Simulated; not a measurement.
System: YS, space group Fm-3m (No. 225).

Starting cell:
```xyz
2
Lattice="0.0000 2.7437 2.7437 2.7437 0.0000 2.7437 2.7437 2.7437 0.0000" Properties=species:S:1:pos:R:3 pbc="T T T"
Y     2.7437    2.7437    2.7437
S     0.0000    0.0000    0.0000
```

Computed with an electronic-structure code: deformation of a crystal at fixed volume, lengths along the axis scaled against those across it, fractional coordinates fixed, by plane-wave density functional theory with PAW datasets, free energies less that of the undisturbed cell; scalar-relativistic. Level: r2SCAN, no spin polarisation.

```csv
setting,value
wave cutoff,500 eV
k mesh,16×16×16
occupations,Gaussian
smearing width,0.15 eV
k shift,"(0, 0, 0) (mesh steps)"
start,as given
path,trigonal
axis direction,"(0.5774, 0.5774, 0.5774) (Cartesian unit vector)"
```

Predict the energy change against relative axial ratio. The relative axial ratio takes the values 0.50, 0.60, 0.71, 0.85, 0.93, 1.00, 1.08, 1.20, 1.41, 1.70, 2.00.

The energy change is 420 meV/atom at relative axial ratio 0.50 and 1831 meV/atom at 2.00; the lowest computed point is at relative axial ratio 1.00 (0 meV/atom), in a single well.

| axial ratio relative to the start | energy change (meV/atom) |
| --- | --- |
| 0.50 | 420 |
| 0.60 | 414 |
| 0.71 | 274 |
| 0.85 | 72 |
| 0.93 | 14 |
| 1.00 | 0 |
| 1.08 | 14 |
| 1.20 | 89 |
| 1.41 | 378 |
| 1.70 | 1108 |
| 2.00 | 1831 |

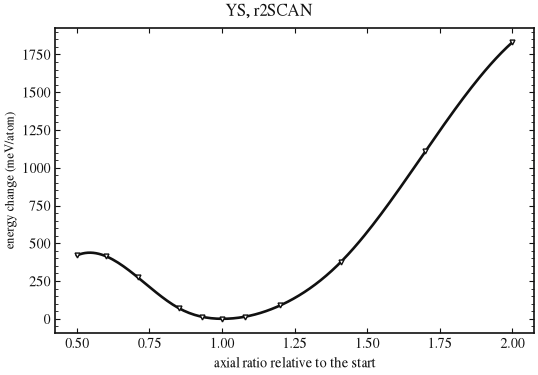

Keep in mind: no spin polarisation, a magnetic state may lie lower; reference crystal is not relaxed.

Timing: 11 of the runs behind this (r2SCAN single point; inputs of 2 atoms) needed 9.8 to 42 s of wall time each (median 34 s), on one thread of Arm Neoverse V1. Launch command: `dft run input.yaml --threads 1 --pin off --max-ram 2560MiB --backend cpu --events-out ev --progress --plain --runs-dir out`. The hosts were shared, so the times are rough. The program was a development build.
